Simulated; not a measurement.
# Angle-resolved view of monolayer FeSi2Se4, part 2 of 3

Aim: the bands that angle-resolved photoemission would see on monolayer FeSi2Se4, and the vacuum level.

DFT, PBE, plane-wave PAW, default files, scalar-relativistic (the session's first sound run).

So far, work function, upper face (eV): step 3 (relaxing the atoms) 4.74.

### Step 4. Layer-resolved bands, DOS and potential

The main run: bands along the zone's path, the projected DOS and the planar potential.

input.yaml

```yaml
crystal:
  lattice:
    - [3.604769443, 0.0, 0.0]
    - [0.007115915, 6.513406511, 0.0]
    - [0.0, 0.0, 18.9087076494]
  atoms:
    - { symbol: Se, position: [0.4802903878, 0.1215698113, 0.6027804597] }
    - { symbol: Se, position: [0.9805852459, 0.5880324565, 0.5853737483] }
    - { symbol: Si, position: [0.9799673766, 0.9262281251, 0.5600119876] }
    - { symbol: Fe, position: [0.480812018, 0.452165614, 0.5], spin: 3.0 }
    - { symbol: Si, position: [0.9816566594, 0.9781031029, 0.4399880124] }
    - { symbol: Se, position: [0.9810387901, 0.3162987715, 0.4146262517] }
    - { symbol: Se, position: [0.4813336482, 0.7827614167, 0.3972195403] }
magnetization:
  spin_polarized: true
kpoints:
  mp_grid: { grid: [10, 6, 1] }
scf:
  occupations: { method: fermi_dirac, width: 0.05 }
  n_extra_bands: 11
hamiltonian:
  xc: pbe
  pseudopotentials: { kind: paw }
output:
  forces: true
  write_potential: true
  volumetric_format: []
  dos:
    projected: true
    de: 0.05
    e_range: [-30, 12]
    method: { smearing: { sigma: 0.15, scheme: gaussian } }
  eigenstates:
    kpoints:
      - [0.5, 0.0, 0.0]
      - [0.46875, 0.0, 0.0]
      - [0.4375, 0.0, 0.0]
      - [0.40625, 0.0, 0.0]
      - [0.375, 0.0, 0.0]
      - [0.34375, 0.0, 0.0]
      # [... 40 more points ...]
      - [0.5, 0.125, 0.0]
      - [0.5, 0.0625, 0.0]
    e_range: [-8.0, 4.0]
    unfold:
      supercell_matrix: [[1, 0, 0], [0, 1, 0], [0, 0, 1]]
      layers:
        axis: 3
        edges: [0.185677, 0.433744, 0.463475, 0.536525, 0.566256, 0.814323]
```

Command:

```sh
$ dft run input.yaml --threads 8 --pin off --max-ram 20480MiB --backend cpu --events-out ev --progress --plain --runs-dir out
```

Numbers of over 12 decimals in the logs are rounded to 6 here.

What it wrote:

```text
[...]
Crystal: 7 atoms, lattice volume = 443.964 Å³
Basis set: ecut = 420 eV, 8623 PW (Γ), exchange–correlation on 50×90×256 points (8 copies of the dense FFT grid, shifted against one another)
Bands: 55, of which v1, the nominal top of the filled ones, is band 44 counted from 1 (43 counted from 0)
Symmetry: 2 space group operations
[...]
k-points: 32 of 60
[...]
Starting moments: Σ|m| = 3 μB on 1 of 7 sites
[...]
SCF iter  17: F=-27630.243221 eV  HF=-27630.243221 eV  |F-HF|=6.16e-9  |Δ(HF+E_count)|=   1.10e-7  Δρ=3.23e-6 (↑3.75e-7 ↓3.23e-6)  dr2=1.56e-8  dr2_m=1.05e-8  M=3.762 μB ∫|m|=3.833 μB  ethr=4.36e-11  ⟨swp⟩=16.3  Hψ=25159  notcnv=0
SCF 1 converged in 17 iterations: F = -27630.243221 eV  dr2 = 1.56e-8
[...]
SCF converged after 17 iterations
Magnetization: 3.7624 μB (45.8812 up, 42.1188 down)
Absolute magnetization: 3.8202 μB (∫|ρ↑−ρ↓|, with the PAW one-centre terms)
[...]
Per-site moments (μB) at R_I (Å): [(0.036082, 0.968473), (0.054329, 0.929941), (0.00382772, 0.929941), (3.237911, 1.062713), (0.00382772, 0.929941), (0.054329, 0.929941), (0.036082, 0.968473)]
Free energy (F): -27630.243221 eV
[...]
Internal energy: -27630.221294 eV  (E = F + TS)
E sigma→0 (E₀):  -27630.232257 eV
Entropy (-TS):   -0.021926 eV (-3.132 meV/atom)
Fermi energy:    -0.117233 eV
[...]
--- Forces (eV/Å), atoms counted from 1 ---
  atom   1  Se    -0.01359105    -0.00721880     0.11835552
  atom   2  Se     0.00031013    -0.00534071     0.09606006
  atom   3  Si     0.01887271     0.00300074     0.06546103
  atom   4  Fe     0.00000000     0.00000000     0.00000000
  atom   5  Si    -0.01887271    -0.00300074    -0.06546103
  atom   6  Se    -0.00031013     0.00534071    -0.09606006
  atom   7  Se     0.01359105     0.00721880    -0.11835552
  max |Σ_I F_I| component: 2.78e-17 eV/Å
--- Band table (eV; the first three rows and the last of 64) ---
  k-point 0 ↑: bands = [... 40 lower, -2.1410, -2.1213, -2.0163, -1.1283, -0.9188, 0.1763, 0.6428, 0.9637, ... 7 higher]
  k-point 1 ↑: bands = [... 40 lower, -2.5261, -2.1455, -1.8958, -1.2098, -1.1087, 0.1373, 0.8278, 1.0904, ... 7 higher]
  k-point 2 ↑: bands = [... 40 lower, -2.3771, -2.1439, -1.5806, -1.4834, -1.3802, 0.0717, 0.9388, 1.2262, ... 7 higher]
  k-point 31 ↓: bands = [... 40 lower, -2.3257, -0.6419, -0.1215, 0.6865, 0.7565, 1.3118, 1.3245, 1.7331, ... 7 higher]
```

Wall time 44 s (8 threads of Arm Neoverse V2, shared host); peak memory 2.1 GiB.

This step gave:

```
free energy                                    : -27630.2432 eV
energy at zero smearing                        : -27630.2323 eV
smearing term TS                               : 0.02193 eV
Fermi energy                                   : -0.1172 eV
magnetization                                  : 3.762 μB
absolute magnetization                         : 3.820 μB
site moments                                   : 0.03608, 0.05433, 0.003828, 3.238, 0.003828, 0.05433, 0.03608 μB
zero of energy                                 : Fermi level
share of occupied states in no projected shell : 0.0125 of the occupied states in the window
DOS at the Fermi level                         : 2.846 states/eV/cell
work function, upper face                      : 4.750 eV
work function, lower face                      : 4.750 eV
```

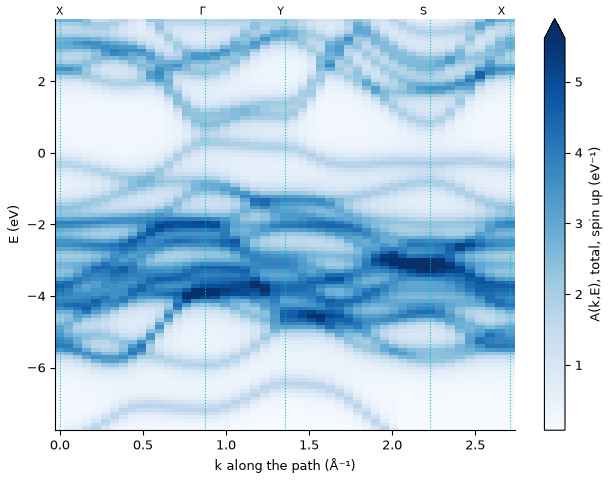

A(k,E), total, spin up over k along the path and E. Zero: Fermi level.

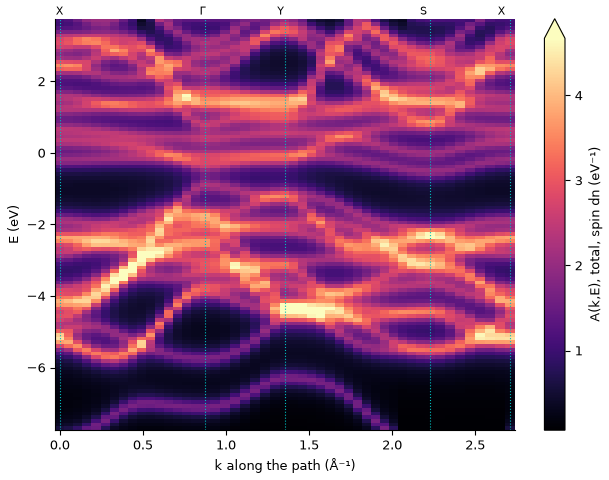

A(k,E), total, spin dn over k along the path and E. Zero: Fermi level.

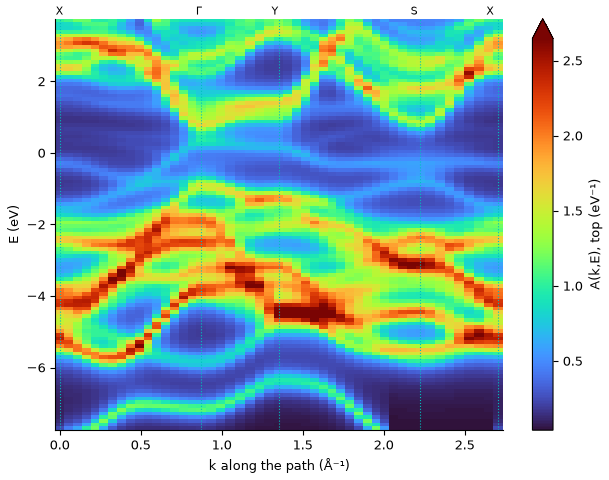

A(k,E), top over k along the path and E. Zero: Fermi level.

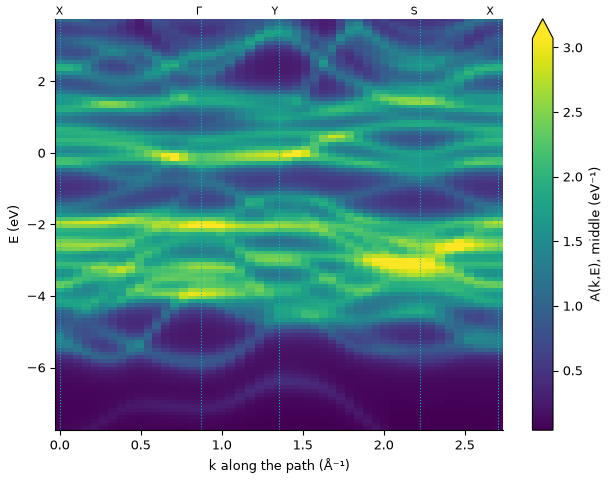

A(k,E), middle over k along the path and E. Zero: Fermi level.

Peaks of A(k,E) at the labelled points: for each region the eleven nearest the zero at most, each over 6 % of that point's highest, and the highest may be left out; weight and spread sum the levels within three half widths or 0.3 eV, so near peaks share levels. Peaks of the spectral function, the first 40 of 124 rows:

```
point  weight on  E (eV)  A (1/eV)  weight near the peak  rms spread of levels (eV)
    X      total    -4.2     7.931                     9                      0.299
    X      total   -3.82      7.16                     8                      0.243
    X      total   -2.44     7.072                     8                      0.312
    X      total   -1.96     6.155                     7                       0.32
    X      total   -0.26     3.565                     3                      0.275
    X      total    0.34      2.72                     3                      0.354
    X      total    0.64      2.67                     3                      0.374
    X      total    1.24     2.652                     3                      0.383
    X      total    1.58     2.719                     2                      0.181
    X      total    2.38     6.765                     5                       0.23
    X      total    3.06     5.731                     5                      0.267
    X        top   -5.16      2.46                 2.408                      0.265
    X        top    -4.2      2.36                 2.582                      0.283
    X        top    -3.9     2.063                 2.257                      0.224
    X        top   -2.42      1.75                 1.809                      0.309
    X        top   -1.96     1.267                 1.723                      0.331
    X        top    -0.3     0.458                 0.241                      0.041
    X        top    0.64     0.192                 0.117                      0.352
    X        top    1.62      0.38                 0.156                      0.152
    X        top    2.38     1.694                 1.365                      0.257
    X        top    3.02     1.935                 1.634                      0.235
    X     middle   -3.68     2.442                  2.89                      0.391
    X     middle   -3.12     2.094                 3.139                      0.441
    X     middle    -2.6     2.605                 2.513                      0.285
    X     middle   -1.98     2.757                  2.41                      0.285
    X     middle   -0.22     2.261                 2.104                      0.276
    X     middle    0.34     2.063                  2.48                      0.354
    X     middle    0.64     2.012                 2.511                      0.378
    X     middle    1.24     1.973                 2.338                      0.374
    X     middle    1.56     1.666                 1.529                       0.18
    X     middle    2.38     2.032                 1.297                      0.145
    X     middle    3.16     0.895                  0.47                      0.112
    Γ      total    -3.9     8.932                     8                       0.23
    Γ      total   -3.22     7.449                     7                      0.263
    Γ      total    -2.5     7.661                     8                      0.331
    Γ      total   -1.98     8.714                     9                      0.288
    Γ      total   -0.92     5.151                     4                      0.254
    Γ      total    -0.1     3.602                     4                        0.3
    Γ      total    0.36     4.546                     5                      0.325
    Γ      total    0.78     5.051                     6                      0.358
```

The DOS has structure finer than the step of the table below, so its rows give means over 1 eV, whole bins alone (the curve runs from -16.9 to 4.03 eV). Peaks (eV: height): total -13.3: 8.84, -3.9: 7.51, -2.5: 7.79, -2.0: 7.78; Se 4p -5.2: 3.11, -3.5: 4.48, -2.5: 5.73, -2.0: 4.18; Fe 3d -3.2: 2.38, -2.0: 2.81, -0.2: 2.98, 0.5: 2.44; Si 3p -5.6: 1.42, 1.9: 1.48, 2.9: 2.12, 3.8: 1.54; Si 3s -9.5: 0.779, -9.0: 0.833, -7.0: 0.500, 2.8: 0.608.

* holds the states left over by the projection beside any projected weight of its own. DOS against E, zero at the Fermi level; means over each step; 7 of 8 lines; values in states/eV/cell:

```
E (eV)  total   Se 4p    Fe 3d   Si 3p   Si 3s   Se 4s   Fe 4p*
   -16      0       0        0       0       0       0        0
   -15   1.09  0.0394   3.7e-4  0.0563   0.241   0.712   8.4e-5
   -14   3.27  0.0733  0.00863   0.394   0.276    2.45   3.8e-4
   -13   3.64  0.0493   0.0340   0.407   0.119    2.98  0.00127
   -12      0       0        0       0       0       0        0
   -11      0       0        0       0       0       0        0
   -10  0.239  0.0636  0.00172  0.0206   0.122  0.0290  0.00166
    -9   1.49   0.343  0.00797   0.172   0.674   0.272  0.00978
    -8  0.920   0.335  0.00371   0.140   0.327   0.102   0.0107
    -7   1.24   0.578   0.0162  0.0965   0.371   0.154   0.0166
    -6   1.41   0.797   0.0462   0.396  0.0373  0.0588   0.0161
    -5   4.19    2.48    0.195    1.08  0.0578   0.133   0.0489
    -4   6.34    3.59     1.42   0.996  0.0507   0.143   0.0864
    -3   6.71    4.06     1.79   0.490  0.0527   0.138    0.109
    -2   5.83    3.66     1.57   0.344  0.0685  0.0511    0.119
    -1   1.85    1.29    0.367  0.0940  0.0238  0.0160   0.0482
     0   3.06   0.672     2.17  0.0890  0.0272  0.0244   0.0795
     1   2.90   0.553     1.63   0.313   0.167  0.0868    0.124
     2   3.99    1.32    0.474    1.19   0.417   0.154    0.369
     3   4.45    1.43   0.0848    1.43   0.472   0.139    0.725
```

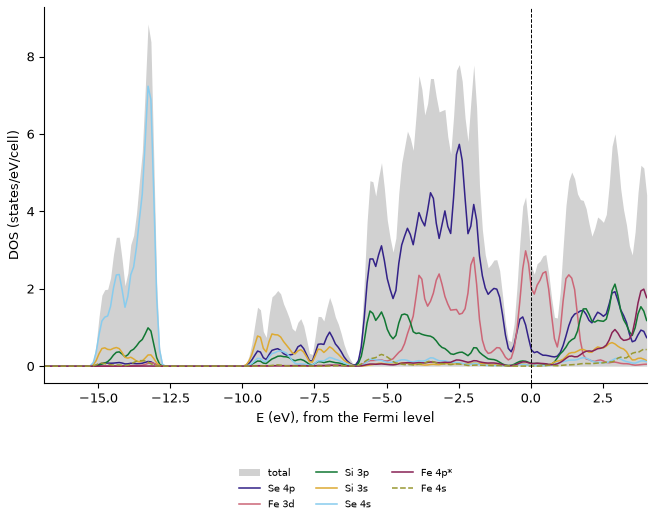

DOS against E.

Simulated valence spectra by photon energy, shown to 13 eV, since a deeper line would dwarf them at some energies; the 100 % can be that line's tail at the edge; this run's widths, added to any smearing of the DOS itself: Gaussian 0.2 eV, Lorentzian 0.1 eV plus 0.03 an eV of depth. Table of intensity by binding energy, zero at the Fermi level; values in % of the maximum within 13 eV:

```
binding energy (eV)  21.2 eV  60 eV  100 eV  1486.7 eV  8047.8 eV
                  0     12.7   52.6    53.8       18.1       5.03
                  2     78.0   98.5    98.4       83.0       32.6
                  4     72.6   80.6    78.7       77.8       34.1
                  6     12.9   7.98    6.85       14.8       8.48
                  8     8.99   8.90    6.81       16.6       12.0
                 10     1.67   2.97    2.32       5.33       5.00
                 12        -   3.49    2.95       7.74       10.8
```

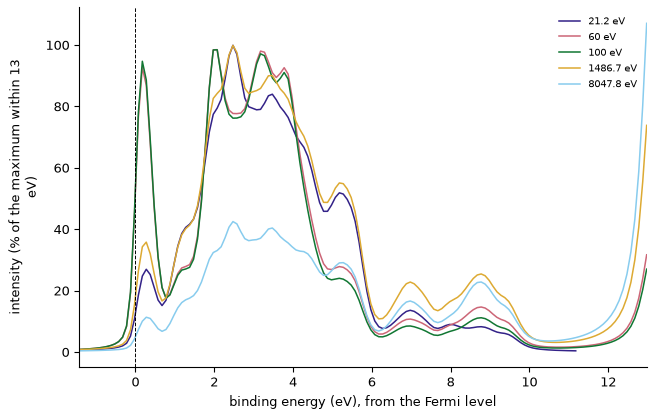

Intensity, plotted against binding energy.

Maxima picked by a test of local sharpness, so broad peaks and shoulders can be missing; peaks within 0.45 eV of a curve's cut are left out. Valence peaks, by row:

| photon energy (eV) | binding energy (eV) | height (% of the maximum within 13 eV) | main shell | its share (%) |
| --- | --- | --- | --- | --- |
| 21.2 | 8.75 | 8.286 | Se 4p | 88.77 |
| 21.2 | 8 | 9.051 | Se 4p | 93.48 |
| 21.2 | 6.95 | 13.62 | Se 4p | 95.35 |
| 21.2 | 5.2 | 52.01 | Se 4p | 96.7 |
| 21.2 | 3.45 | 84.2 | Se 4p | 93.1 |
| 21.2 | 2.5 | 100 | Se 4p | 95.33 |
| 21.2 | 0.3 | 27 | Se 4p | 78.67 |
| 60 | 13.35 | 50.72 | Se 4s | 83.15 |
| 60 | 8.75 | 14.71 | Si 3s | 50.74 |
| 60 | 6.95 | 10.79 | Si 3s | 41.48 |
| 60 | 5.2 | 27.89 | Si 3p | 35.56 |
| 60 | 3.8 | 92.79 | Fe 3d | 78.44 |
| 60 | 3.2 | 98.42 | Fe 3d | 81.35 |
| 60 | 2 | 100 | Fe 3d | 85.09 |
| 60 | 0.2 | 93.74 | Fe 3d | 95.18 |
| 100 | 13.35 | 42.98 | Se 4s | 84.19 |
| 100 | 8.75 | 11.21 | Si 3s | 45.89 |
| 100 | 6.95 | 8.544 | Si 3s | 36.12 |
| 100 | 5.2 | 24.04 | Fe 3d | 33.33 |
| 100 | 3.8 | 91.24 | Fe 3d | 82.33 |
| 100 | 3.2 | 97.5 | Fe 3d | 84.75 |
| 100 | 2 | 100 | Fe 3d | 87.81 |
| 100 | 0.2 | 95.79 | Fe 3d | 96.14 |
| 1487 | 13.3 | 117.1 | Se 4s | 95.19 |
| 1487 | 8.75 | 25.48 | Se 4s | 36.51 |
| 1487 | 6.95 | 22.83 | Se 4p | 50.49 |
| 1487 | 5.2 | 55.27 | Se 4p | 80.61 |
| 1487 | 3.45 | 90.37 | Se 4p | 76.63 |
| 1487 | 2.5 | 100 | Se 4p | 84.48 |
| 1487 | 0.25 | 36.2 | Se 4p | 51.65 |
| 8048 | 13.3 | 169.8 | Se 4s | 98.17 |
| 8048 | 8.75 | 22.9 | Se 4s | 60.47 |
| 8048 | 6.95 | 16.67 | Se 4s | 47.39 |
| 8048 | 5.25 | 29.23 | Se 4p | 65.95 |
| 8048 | 3.45 | 40.56 | Se 4p | 74.14 |
| 8048 | 2.5 | 42.66 | Se 4p | 86.08 |
| 8048 | 0.3 | 11.47 | Se 4p | 73.21 |

From the Fermi level. The planar mean, electrostatic potential by z:

```csv
z (Å),"planar mean, electrostatic potential (eV)"
0,4.75
1,4.75
2,4.75
3,4.75
4,4.75
5,4.73
6,4.37
7,-1.10
8,-7.92
9,-3.52
10,-3.79
11,-7.49
12,-0.239
13,4.46
14,4.73
15,4.75
16,4.75
17,4.75
18,4.75
```

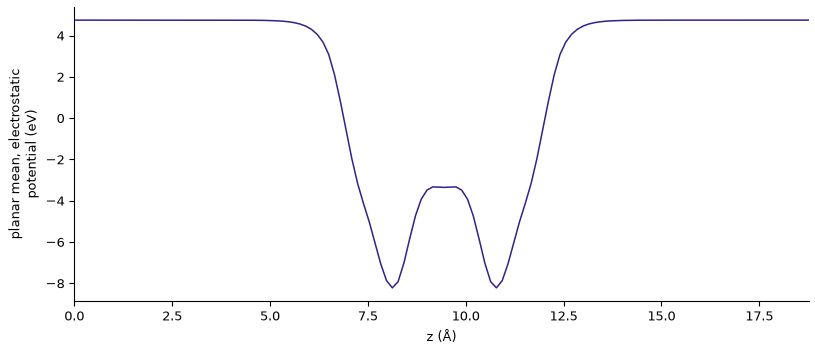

Planar mean, electrostatic potential, plotted against z.

The intensity has structure finer than the step of the table below, so its rows give means over 2 eV, whole bins alone (the curve runs from -16.9 to 1.43 eV). Peaks (eV: height): Se K-beta valence -3.0: 100.0; Se K-beta valence, E along x -3.7: 88.7; Se K-beta valence, E along y -4.1: 90.3; Se K-beta valence, E along z -2.6: 139; Se L3-N1 -13.5: 99.9.

Shapes are the site's partial DOS without matrix elements, which overweights lines from ligand s bands. Table of intensity by emission energy less the core level's binding energy, zero at the Fermi level; means over each step; 7 of 11 lines; values in % of the unpolarised maximum:

| emission energy less the core level's binding energy (eV) | Se K-beta valence | Se K-beta valence, E along x | Se K-beta valence, E along y | Se K-beta valence, E along z | Se L3-N1 | Si K-beta | Si K-beta, E along x |
| --- | --- | --- | --- | --- | --- | --- | --- |
| -14 | 3.98 | 4.06 | 4.61 | 3.26 | 78.8 | 29.5 | 32.6 |
| -12 | 5.42 | 5.95 | 6.05 | 4.27 | 32.7 | 9.88 | 6.94 |
| -10 | 10.9 | 13.0 | 12.4 | 7.18 | 9.10 | 7.42 | 2.82 |
| -8 | 22.6 | 25.6 | 28.1 | 14.3 | 8.77 | 16.9 | 5.78 |
| -6 | 49.6 | 51.2 | 59.8 | 37.8 | 6.26 | 52.1 | 58.1 |
| -4 | 90.0 | 84.8 | 87.2 | 97.9 | 6.60 | 84.4 | 91.8 |
| -2 | 84.5 | 70.4 | 60.1 | 123 | 3.60 | 33.9 | 20.7 |
| 0 | 35.0 | 31.6 | 22.4 | 50.7 | 1.33 | 7.26 | 5.11 |

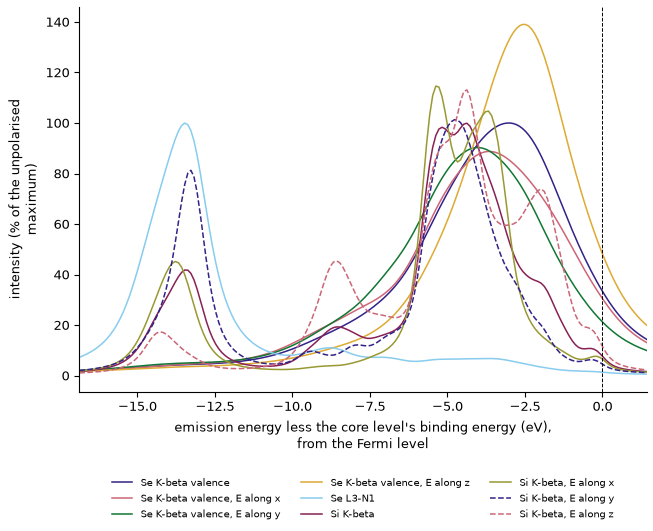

Intensity against emission energy less the core level's binding energy.

Sums over each group's atoms; left-over states aren't shared out by site. Site centres, by row:

```
       group  element  shell  occupied states  centre of occupied part (eV)  centre up to the window's top (eV)
     layer 1       Se     4s            3.625                        -12.52                              -11.64
     layer 1       Se     4p            8.927                        -3.656                              -2.561
     layer 2       Si     3s            1.221                         -9.25                              -5.462
     layer 2       Si     3p            2.374                         -6.18                               -2.29
     layer 3       Fe     4s           0.5848                        -6.792                              -2.138
     layer 3       Fe     3d            6.562                        -2.565                              -1.392
 inner group       Si     3s            1.221                         -9.25                              -5.462
 inner group       Si     3p            2.374                         -6.18                               -2.29
other layers       Se     4s            3.625                        -12.52                              -11.64
other layers       Se     4p            8.927                        -3.656                              -2.561
```

Recipe: projected DOS times atomic cross section and asymmetry factor (linear light, 30° from the polarisation), occupied states only, Fermi edge at 77 K, a Lorentzian width of 0.1 eV growing by 0.03 eV per eV of binding energy, and a resolution of 0.2 eV. Each atom is damped by exp[−depth/(λ cos θ)], θ = 75° from the normal, λ from the universal curve. Curves are cut 10 eV under the photon energy, above any shell that the free atom's threshold puts out of reach, or at the lower edge of the window: 11.2 eV at 21.2 eV, 16.9 eV at 60 eV, 16.9 eV at 100 eV, 16.9 eV at 1486.7 eV and 16.9 eV at 8047.8 eV. A star in tables and legends marks shells that hold the states left over by the projection (1.2 % of the filled ones), a stand-in for orbitals that the files don't project on. Matrix elements of the solid and inelastic losses aren't modelled, nor non-dipole terms, which matter above 3 keV.

Share of each shell in the spectrum's area (%), by photon energy:

```csv
shell,21.2 eV,60 eV,100 eV,1486.7 eV,8047.8 eV
Se 4s,0.0,18.5,16.8,35.2,66.2
Se 4p,93.4,10.4,9.2,49.4,27.2
Si 3s,0.6,6.2,4.6,5.7,4.7
Si 3p,0.9,8.8,7.3,1.3,0.2
Fe 3d,5.0,55.8,61.8,7.5,0.4
```

Regions along c: top from 10.7 to 15.4 Å, middle from 8.8 to 10.1 Å. The top region's edge passes close to a layer, so the weights are only a guide.

The largest force component on a free atom is 0.118 eV/Å. The relaxation held a dispersion term that this run leaves out, so the two needn't agree; the term doesn't enter the levels. At the Fermi level the DOS is 2.85 states/eV a cell, and on the broadened curves Fe 3d holds 76 % of the total there.

[end of part 2 of 3]

[Logs are printed without paths, hosts, clocks, repeated set-up lines and the standing remarks that a program may print on its own settings, such as how far it seeks lower states.]

[Hosts, paths, dates, database ids (printed as entryN), source tags and the programs' standing remarks are cut or masked in the printed files.]

[Maps of the electrostatic potential energy from the program leave out the sawtooth potential of an applied field or a dipole correction, so their vacuum need not be flat; work functions include it.]
